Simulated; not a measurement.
**Run report: HfN, geometry relaxation (part 1 of 2)**

- system: HfN (slab, 10 atoms in the cell)
- method: DFT LDA, scalar-relativistic, plane waves, PAW, no spin polarisation

The structure derives from an entry of the Crystallography Open Database. The input holds or restrains some coordinates. Forces given for the steps count only the free coordinates. It belongs to a series of runs on one base structure; here: clean surface, atoms relaxed. Figures and captions count atoms from 1; the log counts them from 0 in places.

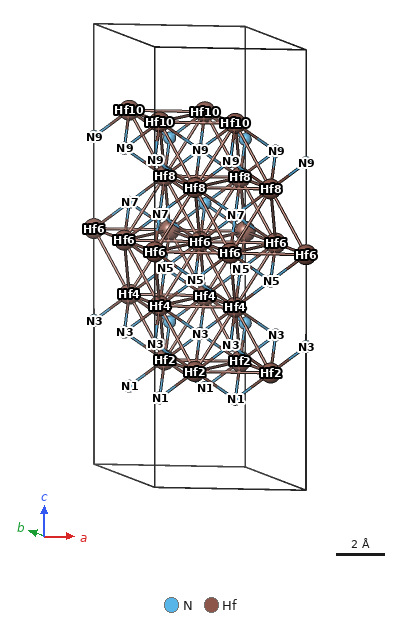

**Figure 1.** The starting structure (ball-and-stick view of the 2 × 2 repeat of the cell, with the vacuum cut short, seen slightly off an axis; atoms are numbered from 1 in the order of the input). An atom can appear more than once, as a periodic image. Near neighbours in the periodic cell (some may lie outside the picture): N has 3 Hf at 2.26 Å; Hf has 9 Hf at 3.19 Å and 6 N at 2.26 Å; N has 6 Hf at 2.26 Å; Hf has 12 Hf at 3.19 Å and 6 N at 2.26 Å; Hf has 9 Hf at 3.19 Å and 3 N at 2.26 Å.

**Input**
```yaml
crystal:
  lattice:
    - [3.19470844, 0.0, 0.0]
    - [-1.59735422, 2.76669866, 0.0]
    - [0.0, 0.0, 31.7381083532]
  atoms:
    - { symbol: "N", position: [0.33333333, 0.66666667, 0.3150786395] }
    - { symbol: Hf, position: [0.66666667, 0.33333333, 0.3561722772] }
    - { symbol: "N", position: [0.0, 0.0, 0.397265915] }
    - { symbol: Hf, position: [0.33333333, 0.66666667, 0.4383595434] }
    - { symbol: "N", position: [0.66666667, 0.33333333, 0.4794531811] }
    - { symbol: Hf, position: [0.0, 0.0, 0.5205468189] }
    - { symbol: "N", position: [0.33333333, 0.66666667, 0.5616404566] }
    - { symbol: Hf, position: [0.66666667, 0.33333333, 0.602734085] }
    - { symbol: "N", position: [0.0, 0.0, 0.6438277228] }
    - { symbol: Hf, position: [0.33333333, 0.66666667, 0.6849213605] }
basis:
  ecutwfc: 420.0
  fft_grid_basis: typed
kpoints:
  mp_grid: { grid: [9, 9, 1] }
hamiltonian:
  xc: lda
scf:
  occupations: { method: gaussian, width: 0.05 }
output:
  forces: true
  eigenvalues: true
efield:
  axis: 3
  dipole_correction: true
  ramp_width: 0.04
relax:
  adjacent_minimum: "off"
  f_tol: 0.04
  max_steps: 40
  constraints: [{ sites: [0, 1, 2, 3, 4] }]
```

Machine: 1 thread of Intel Xeon (Granite Rapids), 32 GiB of memory available, shared host.

Launched with:
```bash
dft run input.yaml --threads 1 --pin off --max-ram 2211MiB --backend cpu --events-out ev --progress --plain --runs-dir out
```

**The program's output**
```
Engine: dft, x86_64-unknown-linux-gnu
Pseudopotentials: kind: paw
Pseudopotential: N, paw, valence charge 5, recommended cutoff 420 eV (normal), N.paw
Pseudopotential: Hf, paw, valence charge 26, recommended cutoff 420 eV (normal), Hf.paw
Functional definition: SPW92
  exchange = slater_x
  correlation = pw_c
Crystal: 10 atoms, lattice volume = 280.527 Å³
Basis set: ecut = 420 eV, 5567 PW (Γ)
Bands: 93, of which v1, the nominal top of the filled ones, is band 78 counted from 1 (77 counted from 0)
Symmetry: 6 space group operations
Space group: P3m1 (ITA 156), of the structure as read, at distance tolerance 6.5e-5 Å
k-points: 12 of 81 (time reversal used)
Non-local potential: N, projectors of the file, l = 0: 2, l = 1: 2, l = 2: 1
Non-local potential: Hf, projectors of the file, l = 0: 3, l = 1: 2, l = 2: 2, l = 3: 3
PAW form: soft (Blöchl's): semilocal exchange-correlation on the pseudo side does not see the compensation charge
PAW frozen core: N, regenerated for the run's functional, and the local potential with it (the file was generated under x = pbe(κ = 0.804, μ = 0.2195149727645171), c = pbe(β = 0.06672455060314922))
PAW frozen core: Hf, regenerated for the run's functional, and the local potential with it (the file was generated under x = pbe(κ = 0.804, μ = 0.2195149727645171), c = pbe(β = 0.06672455060314922))
PAW one-centre angular grid: N, 110 points (default); XC on 64 Gauss nodes
PAW one-centre angular grid: Hf, 590 points (default); XC on 64 Gauss nodes
Initial density: superposition of atomic densities (neutral atoms: chi_scale 0, normalization atom), corrected by the library's trained network
Initial wavefunctions: pseudopotential atomic-orbital guess
Functional: x = slater, c = lda
SCF iter   1: F=—  HF=-79267.738067 eV  |F-HF|=—  |Δ(HF+E_count)|=         —  Δρ=1.08e-2  dr2=1.10e1  ethr=1.77e-3  p=0.124 e·Å  D=7.98e-2 V/Å  ΔV_dip=-2.53 eV  dr2_dipole=7.42e0  V_vac-E_F(+/−)=5.52/8.05 eV  ⟨swp⟩=6.5  Hψ=4461  notcnv=0  defer=44
efield: sawtooth ramp at fractional position 0.9800 (placed from the atoms, in the widest stretch of the axis that holds none; the zero of the levels goes with the place), width 0.0400; the density the first Hamiltonian is built on has a dipole p = 0.124 e·Å; the dipole correction subtracts the counter field D = 7.98e-2 V/Å, which shifts the + side's vacuum level by -2.53 eV against the − side's; the planar-averaged density in the ramp window peaks in size at 4.9e-6 e/Å³
preconditioner: auto → LDOS  [insulator: Δε(μ)=0.124 eV  Ē_g=17.526 eV  σ=0.050 eV  W_gap=0.69  n_scr=78 (ndim 8)  ℏωp=26.7 eV  f_vac=0.541  D(μ)=4.22/eV (n_scr^D=16)  ε∞_Penn≈3.3  β→1.0]
SCF iter   2: F=—  HF=-79269.721412 eV  |F-HF|=—  |Δ(HF+E_count)|=    1.98e0  Δρ=6.58e-2  dr2=2.76e2  ethr=1.77e-3  p=0.263 e·Å  D=1.70e-1 V/Å  ΔV_dip=-5.38 eV  dr2_dipole=1.56e2  V_vac-E_F(+/−)=4.15/9.53 eV  ⟨swp⟩=2.5  Hψ=1601  notcnv=0  defer=98  recentre
SCF iter   3: F=—  HF=-79267.645903 eV  |F-HF|=—  |Δ(HF+E_count)|=    2.08e0  Δρ=8.26e-3  dr2=5.43e0  ethr=1.77e-3  p=0.137 e·Å  D=8.83e-2 V/Å  ΔV_dip=-2.80 eV  dr2_dipole=3.81e0  V_vac-E_F(+/−)=5.40/8.20 eV  ⟨swp⟩=2.1  Hψ=1552  notcnv=0  defer=62
SCF iter   4: F=—  HF=-79267.568433 eV  |F-HF|=—  |Δ(HF+E_count)|=   7.75e-2  Δρ=5.10e-3  dr2=1.66e0  ethr=1.77e-3  p=0.157 e·Å  D=1.01e-1 V/Å  ΔV_dip=-3.22 eV  dr2_dipole=1.15e0  V_vac-E_F(+/−)=5.20/8.42 eV  ⟨swp⟩=1.2  Hψ=1286  notcnv=0  defer=98
SCF iter   5: F=—  HF=-79267.528405 eV  |F-HF|=—  |Δ(HF+E_count)|=   4.00e-2  Δρ=1.97e-3  dr2=1.34e-1  ethr=1.07e-3  p=0.175 e·Å  D=1.13e-1 V/Å  ΔV_dip=-3.58 eV  dr2_dipole=9.51e-2  V_vac-E_F(+/−)=4.95/8.52 eV  ⟨swp⟩=2.0  Hψ=1073  notcnv=0  defer=104
SCF iter   6: F=—  HF=-79267.541489 eV  |F-HF|=—  |Δ(HF+E_count)|=   1.31e-2  Δρ=4.89e-3  dr2=1.52e0  ethr=8.67e-5  p=0.190 e·Å  D=1.22e-1 V/Å  ΔV_dip=-3.88 eV  dr2_dipole=7.51e-1  V_vac-E_F(+/−)=4.71/8.59 eV  ⟨swp⟩=2.0  Hψ=1447  notcnv=0  defer=114
SCF iter   7: F=—  HF=-79267.529157 eV  |F-HF|=—  |Δ(HF+E_count)|=   1.23e-2  Δρ=1.23e-3  dr2=1.06e-1  ethr=8.67e-5  p=0.182 e·Å  D=1.18e-1 V/Å  ΔV_dip=-3.74 eV  dr2_dipole=7.08e-2  V_vac-E_F(+/−)=4.79/8.53 eV  ⟨swp⟩=2.0  Hψ=1202  notcnv=0  defer=114
SCF iter   8: F=—  HF=-79267.531366 eV  |F-HF|=—  |Δ(HF+E_count)|=   2.21e-3  Δρ=1.65e-3  dr2=1.31e-1  ethr=6.82e-5  p=0.183 e·Å  D=1.18e-1 V/Å  ΔV_dip=-3.75 eV  dr2_dipole=6.67e-2  V_vac-E_F(+/−)=4.74/8.49 eV  ⟨swp⟩=1.0  Hψ=1188  notcnv=0  defer=114
SCF iter   9: F=—  HF=-79267.528307 eV  |F-HF|=—  |Δ(HF+E_count)|=   3.06e-3  Δρ=7.11e-4  dr2=2.64e-2  ethr=6.82e-5  p=0.185 e·Å  D=1.20e-1 V/Å  ΔV_dip=-3.80 eV  dr2_dipole=1.42e-2  V_vac-E_F(+/−)=4.73/8.53 eV  ⟨swp⟩=1.0  Hψ=1001  notcnv=0  defer=114
SCF iter  10: F=—  HF=-79267.528168 eV  |F-HF|=—  |Δ(HF+E_count)|=   1.39e-4  Δρ=4.04e-4  dr2=3.77e-3  ethr=1.71e-5  p=0.187 e·Å  D=1.21e-1 V/Å  ΔV_dip=-3.83 eV  dr2_dipole=2.01e-3  V_vac-E_F(+/−)=4.71/8.54 eV  ⟨swp⟩=1.8  Hψ=1293  notcnv=0  defer=114
SCF iter  11: F=—  HF=-79267.528044 eV  |F-HF|=—  |Δ(HF+E_count)|=   1.25e-4  Δρ=2.40e-4  dr2=8.09e-4  ethr=2.43e-6  p=0.187 e·Å  D=1.20e-1 V/Å  ΔV_dip=-3.82 eV  dr2_dipole=2.92e-4  V_vac-E_F(+/−)=4.72/8.54 eV  ⟨swp⟩=2.0  Hψ=1082  notcnv=0  defer=114
SCF iter  12: F=—  HF=-79267.528056 eV  |F-HF|=—  |Δ(HF+E_count)|=   1.26e-5  Δρ=2.48e-4  dr2=3.99e-3  ethr=5.22e-7  p=0.186 e·Å  D=1.20e-1 V/Å  ΔV_dip=-3.81 eV  dr2_dipole=2.22e-3  V_vac-E_F(+/−)=4.72/8.53 eV  ⟨swp⟩=2.2  Hψ=1587  notcnv=0  defer=114  recentre
SCF iter  13: F=—  HF=-79267.528020 eV  |F-HF|=—  |Δ(HF+E_count)|=   3.59e-5  Δρ=1.43e-4  dr2=1.21e-3  ethr=5.22e-7  p=0.186 e·Å  D=1.20e-1 V/Å  ΔV_dip=-3.82 eV  dr2_dipole=6.51e-4  V_vac-E_F(+/−)=4.72/8.54 eV  ⟨swp⟩=1.2  Hψ=1004  notcnv=0  defer=114
SCF iter  14: F=—  HF=-79267.528005 eV  |F-HF|=—  |Δ(HF+E_count)|=   1.48e-5  Δρ=3.71e-5  dr2=6.41e-5  ethr=5.22e-7  p=0.187 e·Å  D=1.20e-1 V/Å  ΔV_dip=-3.82 eV  dr2_dipole=3.37e-5  V_vac-E_F(+/−)=4.72/8.54 eV  ⟨swp⟩=1.3  Hψ=1005  notcnv=0  defer=114
SCF iter  15: F=-79267.528002 eV  HF=-79267.528004 eV  |F-HF|=1.98e-6  |Δ(HF+E_count)|=   1.49e-6  Δρ=6.13e-6  dr2=1.43e-6  ethr=2.58e-8  p=0.187 e·Å  D=1.20e-1 V/Å  ΔV_dip=-3.82 eV  dr2_dipole=5.88e-7  V_vac-E_F(+/−)=4.72/8.54 eV  ⟨swp⟩=16.0  Hψ=5648  notcnv=0
SCF 1 converged in 15 iterations: F = -79267.528002 eV  dr2 = 1.43e-6
  greatest PAW one-centre occupation: 0.998 electrons in one spin orbital (limit 2), on the Hf atom at site 9 (counted from 0), in its partial waves of l = 3
relax step   1: F+E_penalty+E_count = -79267.52800201 eV  Δ(F+E_penalty+E_count) = +0.000e0 eV  max|allowed force component| = 1.080e0 eV/Å  Δτ_max = 0.0000 Å  (15 SCF iters, dr2 threshold 4.00e-5 eV, accepted)
Initial density: handed on by an earlier stage of this run
Initial wavefunctions: those handed on with the density
iter 1 solved again at ethr=4.31e-4 eV; its pass at ethr=3.10e-3 eV (dr2=6.67e-1 eV) is discarded
SCF iter   1: F=—  HF=-79267.647262 eV  |F-HF|=—  |Δ(HF+E_count)|=         —  Δρ=7.09e-3  dr2=6.78e-1  ethr=4.31e-4  p=0.187 e·Å  D=1.20e-1 V/Å  ΔV_dip=-3.82 eV  dr2_dipole=5.47e-2  V_vac-E_F(+/−)=4.76/8.58 eV  ⟨swp⟩=1.7  Hψ=4102  notcnv=0  defer=99
efield: sawtooth ramp at fractional position 0.9800 (handed on by an earlier solve), width 0.0400; the density the first Hamiltonian is built on has a dipole p = 0.187 e·Å; the dipole correction subtracts the counter field D = 1.20e-1 V/Å, which shifts the + side's vacuum level by -3.82 eV against the − side's; the planar-averaged density in the ramp window peaks in size at 2.4e-7 e/Å³
preconditioner: auto → LDOS  [metal: Δε(μ)=0.020 eV  Ē_g=17.532 eV  σ=0.050 eV  W_gap=0.21  n_scr=78 (ndim 8)  ℏωp=26.7 eV  f_vac=0.547  D(μ)=5.20/eV (n_scr^D=18)  β→1.0]
SCF iter   2: F=—  HF=-79267.623803 eV  |F-HF|=—  |Δ(HF+E_count)|=   2.35e-2  Δρ=5.98e-3  dr2=1.81e-1  ethr=4.31e-4  p=0.192 e·Å  D=1.24e-1 V/Å  ΔV_dip=-3.93 eV  dr2_dipole=2.20e-5  V_vac-E_F(+/−)=4.63/8.56 eV  ⟨swp⟩=3.3  Hψ=2052  notcnv=0  defer=99
SCF iter   3: F=—  HF=-79267.595695 eV  |F-HF|=—  |Δ(HF+E_count)|=   2.81e-2  Δρ=2.28e-3  dr2=1.94e-2  ethr=1.17e-4  p=0.186 e·Å  D=1.20e-1 V/Å  ΔV_dip=-3.81 eV  dr2_dipole=6.57e-4  V_vac-E_F(+/−)=4.76/8.57 eV  ⟨swp⟩=3.1  Hψ=2457  notcnv=0  defer=107
SCF iter   4: F=—  HF=-79267.592058 eV  |F-HF|=—  |Δ(HF+E_count)|=   3.64e-3  Δρ=3.44e-4  dr2=5.62e-4  ethr=1.25e-5  p=0.186 e·Å  D=1.20e-1 V/Å  ΔV_dip=-3.80 eV  dr2_dipole=1.12e-4  V_vac-E_F(+/−)=4.77/8.57 eV  ⟨swp⟩=2.5  Hψ=1951  notcnv=0  defer=107
SCF iter   5: F=—  HF=-79267.592136 eV  |F-HF|=—  |Δ(HF+E_count)|=   7.80e-5  Δρ=1.63e-4  dr2=8.50e-5  ethr=3.63e-7  p=0.185 e·Å  D=1.20e-1 V/Å  ΔV_dip=-3.79 eV  dr2_dipole=8.09e-6  V_vac-E_F(+/−)=4.78/8.57 eV  ⟨swp⟩=2.8  Hψ=2276  notcnv=0  defer=107
SCF iter   6: F=-79267.592142 eV  HF=-79267.592145 eV  |F-HF|=3.66e-6  |Δ(HF+E_count)|=   9.74e-6  Δρ=3.47e-5  dr2=4.66e-6  ethr=4.70e-8  p=0.185 e·Å  D=1.19e-1 V/Å  ΔV_dip=-3.79 eV  dr2_dipole=1.30e-6  V_vac-E_F(+/−)=4.79/8.57 eV  ⟨swp⟩=16.7  Hψ=6879  notcnv=0
SCF 2 converged in 6 iterations: F = -79267.592142 eV  dr2 = 4.66e-6
relax step   2: F+E_penalty+E_count = -79267.59214167 eV  Δ(F+E_penalty+E_count) = -6.414e-2 eV  max|allowed force component| = 6.844e-1 eV/Å  Δτ_max = 0.1947 Å  (6 SCF iters, dr2 threshold 7.29e-5 eV, accepted)
SCF iter   1: F=—  HF=-79267.632373 eV  |F-HF|=—  |Δ(HF+E_count)|=         —  Δρ=2.85e-3  dr2=4.68e-1  ethr=5.33e-4  p=0.185 e·Å  D=1.19e-1 V/Å  ΔV_dip=-3.79 eV  dr2_dipole=1.65e-1  V_vac-E_F(+/−)=4.78/8.57 eV  ⟨swp⟩=3.9  Hψ=2262  notcnv=0  defer=112
efield: sawtooth ramp at fractional position 0.9800 (handed on by an earlier solve), width 0.0400; the density the first Hamiltonian is built on has a dipole p = 0.185 e·Å; the dipole correction subtracts the counter field D = 1.19e-1 V/Å, which shifts the + side's vacuum level by -3.79 eV against the − side's; the planar-averaged density in the ramp window peaks in size at 6.5e-7 e/Å³
preconditioner: auto → LDOS  [metal: Δε(μ)=0.045 eV  Ē_g=17.512 eV  σ=0.050 eV  W_gap=0.40  n_scr=78 (ndim 8)  ℏωp=26.7 eV  f_vac=0.546  D(μ)=3.40/eV (n_scr^D=14)  β→1.0]
SCF iter   2: F=—  HF=-79267.624416 eV  |F-HF|=—  |Δ(HF+E_count)|=   7.96e-3  Δρ=2.24e-3  dr2=3.55e-1  ethr=3.02e-4  p=0.189 e·Å  D=1.22e-1 V/Å  ΔV_dip=-3.87 eV  dr2_dipole=1.96e-1  V_vac-E_F(+/−)=4.74/8.61 eV  ⟨swp⟩=2.3  Hψ=1370  notcnv=0  defer=107
SCF iter   3: F=—  HF=-79267.619440 eV  |F-HF|=—  |Δ(HF+E_count)|=   4.98e-3  Δρ=4.08e-4  dr2=3.73e-3  ethr=2.29e-4  p=0.185 e·Å  D=1.19e-1 V/Å  ΔV_dip=-3.79 eV  dr2_dipole=2.18e-3  V_vac-E_F(+/−)=4.78/8.57 eV  ⟨swp⟩=2.0  Hψ=1084  notcnv=0  defer=107
SCF iter   4: F=—  HF=-79267.619041 eV  |F-HF|=—  |Δ(HF+E_count)|=   3.99e-4  Δρ=1.12e-4  dr2=2.03e-4  ethr=2.40e-6  p=0.186 e·Å  D=1.20e-1 V/Å  ΔV_dip=-3.81 eV  dr2_dipole=1.14e-4  V_vac-E_F(+/−)=4.77/8.58 eV  ⟨swp⟩=2.4  Hψ=1836  notcnv=0  defer=107
SCF iter   5: F=-79267.619027 eV  HF=-79267.619042 eV  |F-HF|=1.45e-5  |Δ(HF+E_count)|=   1.03e-6  Δρ=4.08e-5  dr2=1.37e-5  ethr=1.89e-8  p=0.186 e·Å  D=1.20e-1 V/Å  ΔV_dip=-3.81 eV  dr2_dipole=2.52e-6  V_vac-E_F(+/−)=4.77/8.58 eV  ⟨swp⟩=15.2  Hψ=7622  notcnv=0
SCF 3 converged in 5 iterations: F = -79267.619027 eV  dr2 = 1.37e-5
relax step   3: F+E_penalty+E_count = -79267.61902723 eV  Δ(F+E_penalty+E_count) = -2.689e-2 eV  max|allowed force component| = 7.023e-2 eV/Å  Δτ_max = 0.0540 Å  (5 SCF iters, dr2 threshold 2.93e-5 eV, accepted)
SCF iter   1: F=—  HF=-79267.619669 eV  |F-HF|=—  |Δ(HF+E_count)|=         —  Δρ=3.97e-4  dr2=2.64e-3  ethr=5.24e-5  p=0.186 e·Å  D=1.20e-1 V/Å  ΔV_dip=-3.81 eV  dr2_dipole=3.61e-4  V_vac-E_F(+/−)=4.77/8.58 eV  ⟨swp⟩=2.0  Hψ=1491  notcnv=0  defer=97
efield: sawtooth ramp at fractional position 0.9800 (handed on by an earlier solve), width 0.0400; the density the first Hamiltonian is built on has a dipole p = 0.186 e·Å; the dipole correction subtracts the counter field D = 1.20e-1 V/Å, which shifts the + side's vacuum level by -3.81 eV against the − side's; the planar-averaged density in the ramp window peaks in size at 3.6e-7 e/Å³
preconditioner: auto → LDOS  [metal: Δε(μ)=0.046 eV  Ē_g=17.513 eV  σ=0.050 eV  W_gap=0.40  n_scr=78 (ndim 8)  ℏωp=26.7 eV  f_vac=0.546  D(μ)=3.39/eV (n_scr^D=14)  β→1.0]
SCF iter   2: F=—  HF=-79267.619493 eV  |F-HF|=—  |Δ(HF+E_count)|=   1.76e-4  Δρ=2.63e-4  dr2=1.03e-3  ethr=1.71e-6  p=0.186 e·Å  D=1.20e-1 V/Å  ΔV_dip=-3.82 eV  dr2_dipole=2.06e-4  V_vac-E_F(+/−)=4.76/8.58 eV  ⟨swp⟩=2.1  Hψ=1518  notcnv=0  defer=96
SCF iter   3: F=—  HF=-79267.619407 eV  |F-HF|=—  |Δ(HF+E_count)|=   8.59e-5  Δρ=5.26e-5  dr2=1.37e-5  ethr=6.63e-7  p=0.186 e·Å  D=1.20e-1 V/Å  ΔV_dip=-3.81 eV  dr2_dipole=1.88e-6  V_vac-E_F(+/−)=4.77/8.58 eV  ⟨swp⟩=2.2  Hψ=1700  notcnv=0  defer=96
SCF iter   4: F=—  HF=-79267.619407 eV  |F-HF|=—  |Δ(HF+E_count)|=   2.30e-9  Δρ=2.16e-5  dr2=2.91e-6  ethr=8.83e-9  p=0.186 e·Å  D=1.20e-1 V/Å  ΔV_dip=-3.81 eV  dr2_dipole=9.35e-7  V_vac-E_F(+/−)=4.77/8.58 eV  ⟨swp⟩=3.0  Hψ=2419  notcnv=0  defer=96
SCF iter   5: F=—  HF=-79267.619407 eV  |F-HF|=—  |Δ(HF+E_count)|=   2.01e-7  Δρ=7.48e-6  dr2=2.17e-7  ethr=1.88e-9  p=0.186 e·Å  D=1.20e-1 V/Å  ΔV_dip=-3.81 eV  dr2_dipole=1.72e-9  V_vac-E_F(+/−)=4.77/8.58 eV  ⟨swp⟩=2.0  Hψ=1648  notcnv=0  defer=96
SCF iter   6: F=-79267.619407 eV  HF=-79267.619407 eV  |F-HF|=7.67e-9  |Δ(HF+E_count)|=   1.28e-8  Δρ=2.15e-6  dr2=1.87e-8  ethr=6.45e-11  p=0.186 e·Å  D=1.20e-1 V/Å  ΔV_dip=-3.81 eV  dr2_dipole=2.17e-9  V_vac-E_F(+/−)=4.77/8.58 eV  ⟨swp⟩=13.3  Hψ=6564  notcnv=0
SCF 4 converged in 6 iterations: F = -79267.619407 eV  dr2 = 1.87e-8
relax step   4: F+E_penalty+E_count = -79267.61940676 eV  Δ(F+E_penalty+E_count) = -3.795e-4 eV  max|allowed force component| = 3.216e-2 eV/Å  Δτ_max = 0.0081 Å  (6 SCF iters, accepted)
```

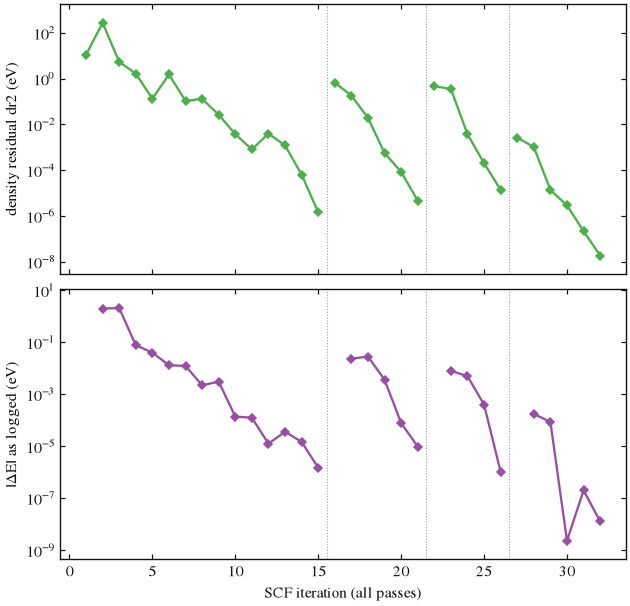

**Figure 2.** Convergence of the self-consistent field: density residual dr2 and size of the energy change against the SCF iteration. The dotted lines part the SCF passes of the relaxation: geometry steps, rejected trials and re-solves on a re-selected basis. The passes take 15, 6, 5 and 6 iterations.

Cost: the LDA relaxation behind this (10 atoms in its input) took 69 s of wall time on one thread of Intel Xeon 6975P-C (Granite Rapids). The machine was shared with other jobs. The program was a development build.
